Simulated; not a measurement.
Single-point calculation of Al₂Cu

System: Al₂Cu (3 atoms in the cell).
Method: DFT PBE, scalar-relativistic, plane waves, PAW, no spin polarisation.

The structure derives from a Materials Project entry. It belongs to a series of runs on one base structure; here: bulk in the cell of the (1 0 1) plane. Figures and captions count atoms from 1; the log counts them from 0 in places.

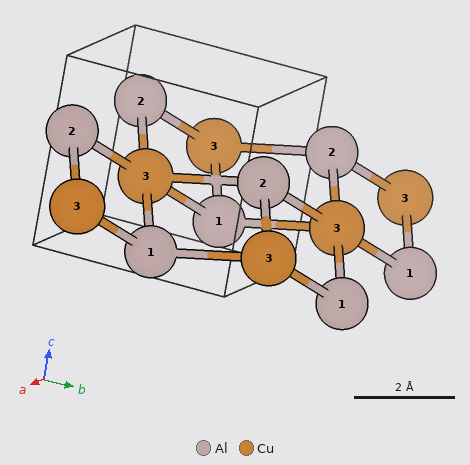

The structure as given in the input (ball-and-stick view of the reduced cell, repeated 2 × 2 × 1, seen slightly off an axis; atoms are numbered from 1 in the order of the input). An atom can appear more than once, as a periodic image.

## Input file
```yaml
crystal:
  lattice:
    - [4.0890373098, 0.0, 0.0]
    - [2.0442999082, 3.5413364718, 0.0]
    - [0.0004374935, -2.3607225779, 3.3387445006]
  atoms:
    - { symbol: Al, position: [0.25, 0.5, 0.25] }
    - { symbol: Al, position: [0.75, 0.5, 0.75] }
    - { symbol: Cu, position: [0.5, 0.0, 0.5] }
basis:
  ecutwfc: 420
kpoints:
  mp_grid: { grid: [9, 9, 10] }
hamiltonian:
  xc: pbe
scf:
  occupations: { method: gaussian, width: 0.1 }
output:
  forces: true
  stress: true
  eigenvalues: true
```

Hardware: 1 thread of Intel Xeon (Granite Rapids), 192 GiB of memory available, shared host.

Launched with:
```bash
dft run input.yaml --threads 1 --pin off --max-ram 2560MiB --backend cpu --events-out ev --progress --plain --runs-dir out
```

## The program's output
```
Warning: crystal.symmetry: narrowed to the stabiliser of the k-point mesh — unitary ops 16 → 2; excluded 14 operations that carry a point of the 9×9×10 mesh (shift [0, 0, 0]) off the mesh (the run samples exactly the mesh kpoints.mp_grid names, as under crystal.symmetry.detect: false, and its converged state has the mesh's symmetry, not the crystal's; ε∞, the Born charges and the force constants of a linear response (`dielectric:` by the response, `phonons.method: dfpt`) are averaged over those of the crystal's operations that the state keeps within a tolerance, where `mesh_tensors`, `unaveraged_element` or `gamma_mean_max_change_ev_ang2` stands beside them; a row that `dielectric.field_direction` solves alone is averaged likewise, with nothing beside; a Γ-centred mesh of equal divisions is mapped onto itself by every operation and keeps the whole group, as does a half-shifted one under kpoints.further_shifts: images)
Engine: dft, x86_64-unknown-linux-gnu
Pseudopotentials: kind: paw
Pseudopotential: Al, paw, valence charge 3, recommended cutoff 420 eV (normal), Al.paw
Pseudopotential: Cu, paw, valence charge 19, recommended cutoff 420 eV (normal), Cu.paw
Functional definition: PBE
  parameter kappa = 0.804
  parameter beta = 0.06672455060314922
  exchange = pbe_x(kappa = kappa, mu = beta*pi^2/3)
  correlation = pbe_c(beta = beta)
Crystal: 3 atoms, lattice volume = 48.347 Å³
Basis set: ecut = 420 eV, 941 PW (Γ), exchange–correlation on 60×60×60 points (8 copies of the dense FFT grid, shifted against one another)
Bands: 17, of which v1, the nominal top of the filled ones, is band 13 counted from 1 (12 counted from 0)
Symmetry: 2 space group operations
k-points: 406 of 810
Non-local potential: Al, projectors of the file, l = 0: 2, l = 1: 2, l = 2: 1
Non-local potential: Cu, projectors of the file, l = 0: 3, l = 1: 2, l = 2: 3, l = 3: 1
PAW form: soft (Blöchl's): semilocal exchange-correlation on the pseudo side does not see the compensation charge
PAW one-centre angular grid: Al, 110 points (default); XC on 64 Gauss nodes
PAW one-centre angular grid: Cu, 590 points (default); XC on 64 Gauss nodes
Initial density: superposition of atomic densities (neutral atoms: chi_scale 0, normalization atom), corrected by the library's trained network
Initial wavefunctions: pseudopotential atomic-orbital guess
Functional: x = pbe(κ = 0.804, μ = 0.2195149727645171), c = pbe(β = 0.06672455060314922)
SCF iter   1: F=—  HF=-7700.734805 eV  |F-HF|=—  |Δ(HF+E_count)|=         —  Δρ=1.32e-3  dr2=7.20e-4  ethr=1.77e-3  ⟨swp⟩=5.2  Hψ=34764  notcnv=0
preconditioner: auto → Kerker (q_TF=auto, 2.444 Å⁻¹)  [metal: Δε(μ)=0.033 eV  Ē_g=8.281 eV  σ=0.100 eV  W_gap=0.18  n_scr=14 (ndim 8)  ℏωp=22.0 eV  f_vac=0.002  D(μ)=1.14/eV (n_scr^D=8)]
SCF iter   2: F=—  HF=-7700.735089 eV  |F-HF|=—  |Δ(HF+E_count)|=   2.83e-4  Δρ=8.47e-4  dr2=3.98e-4  ethr=2.88e-6  ⟨swp⟩=2.3  Hψ=13124  notcnv=0
SCF iter   3: F=—  HF=-7700.735327 eV  |F-HF|=—  |Δ(HF+E_count)|=   2.38e-4  Δρ=6.02e-4  dr2=1.60e-4  ethr=1.59e-6  ⟨swp⟩=2.5  Hψ=10071  notcnv=0
SCF iter   4: F=—  HF=-7700.735401 eV  |F-HF|=—  |Δ(HF+E_count)|=   7.39e-5  Δρ=1.50e-4  dr2=1.35e-5  ethr=6.40e-7  ⟨swp⟩=2.1  Hψ=10084  notcnv=0
SCF iter   5: F=—  HF=-7700.735412 eV  |F-HF|=—  |Δ(HF+E_count)|=   1.15e-5  Δρ=6.25e-5  dr2=1.49e-6  ethr=5.42e-8  ⟨swp⟩=2.0  Hψ=10243  notcnv=0
SCF iter   6: F=—  HF=-7700.735412 eV  |F-HF|=—  |Δ(HF+E_count)|=   2.63e-7  Δρ=2.15e-5  dr2=1.75e-7  ethr=5.94e-9  ⟨swp⟩=1.9  Hψ=9926  notcnv=0
SCF iter   7: F=-7700.735412 eV  HF=-7700.735412 eV  |F-HF|=2.31e-9  |Δ(HF+E_count)|=   3.50e-8  Δρ=1.37e-6  dr2=8.33e-10  ethr=4.00e-10  ⟨swp⟩=4.7  Hψ=23010  notcnv=0
SCF 1 converged in 7 iterations: F = -7700.735412 eV  dr2 = 8.33e-10
  greatest PAW one-centre occupation: 1.000 electrons in one spin orbital (limit 2), on the Cu atom at site 2 (counted from 0), in its partial waves of l = 0
```

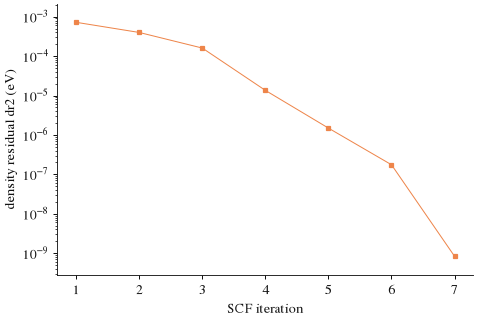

Convergence of the self-consistent field: density residual dr2 against the SCF iteration. The residual falls at every step.

```
SCF converged after 7 iterations
Free energy (F): -7700.735412 eV
Harris-Foulkes:  -7700.735412 eV  (|F-HF|=2.31e-9)
Internal energy: -7700.729703 eV  (E = F + TS)
E sigma→0 (E₀):  -7700.732557 eV
Entropy (-TS):   -0.005708 eV (-1.903 meV/atom)
Fermi energy:    9.124056 eV
--- Per-component energies (eV) ---
  E_band       = -496.852607
  E_kinetic    = 345.322399
  E_local      = -5920.481248  (includes V_loc(G=0)·N_el)
  E_nonlocal   = 401.388829
  E_hartree    = 2648.882930
  E_xc         = -169.993303
  E_vxc        = -174.819976  (∫ρ·V_xc dr)
  E_paw        = -2590.352950  (= ΣΔE_a)
  E_vpaw       = -446.028936  (= ΣTr[D̂ρ^β])
  E_aug_tail   = 0.000241  (compensation charges beyond the density's cutoff)
  E_ewald      = -2415.496601
  E_smearing   = -0.005708  (= −TS)
  E_closure    = -0.000000  (closes the sum)
  Σ components = -7700.735412   (vs F -7700.735412, Δ=0.00e0)
--- Forces (eV/Å), atoms counted from 1 ---
  atom   1  Al    -0.00005325     0.01289017     0.01059693
  atom   2  Al     0.00005325    -0.01289017    -0.01059693
  atom   3  Cu     0.00000000     0.00000000     0.00000000
  max |Σ_I F_I| component: 0.00e0 eV/Å
--- Stress (GPa, compression-positive) ---
        0.149236       0.002243      -0.003290
        0.002243      -0.184458       0.152207
       -0.003290       0.152207       0.150009
  P = ⅓ Tr σ = 0.0383 GPa (0.383 kbar)
--- Band table (eV; the first three rows and the last of 406) ---
  k-point 0: bands = ["-104.6973", "-62.0440", "-62.0410", "-62.0399", "-1.0247", "4.6388", "4.6404", "4.6417", "5.1984", "5.1986", "11.9841", "11.9850", "11.9854", "11.9934", "11.9948", "11.9967", "13.1580"]
  k-point 1: bands = ["-104.6973", "-62.0440", "-62.0410", "-62.0399", "-0.8921", "4.5937", "4.6600", "4.6623", "5.1933", "5.1934", "9.9996", "11.2128", "11.2147", "12.6242", "12.8520", "12.8531", "14.3128"]
  k-point 2: bands = ["-104.6973", "-62.0440", "-62.0410", "-62.0399", "-0.4974", "4.4465", "4.7102", "4.7122", "5.1874", "5.1878", "8.0302", "10.5882", "10.5907", "12.5927", "13.1446", "13.1452", "14.7938"]
  k-point 405: bands = ["-104.6973", "-62.0441", "-62.0410", "-62.0400", "1.8209", "3.1944", "4.6940", "4.8821", "5.1588", "5.2260", "5.3711", "7.6173", "8.5772", "11.8653", "12.4865", "15.1337", "15.8173"]
```

## Key numbers

```tsv
quantity	value
outcome	converged
space group (tolerance 0.01 Å)	Fm-3m (225)
electrons treated	25
free energy	−7700.7354 eV
Fermi energy	9.124 eV
gap on the k-point mesh	none (metallic)
pressure	0.04 GPa
largest force (length of the vector)	0.017 eV/Å
wall time	8.3 s
peak memory	0.59 GiB
```

## Remarks

The program warns: the k-point mesh lowers the symmetry that the run can use.
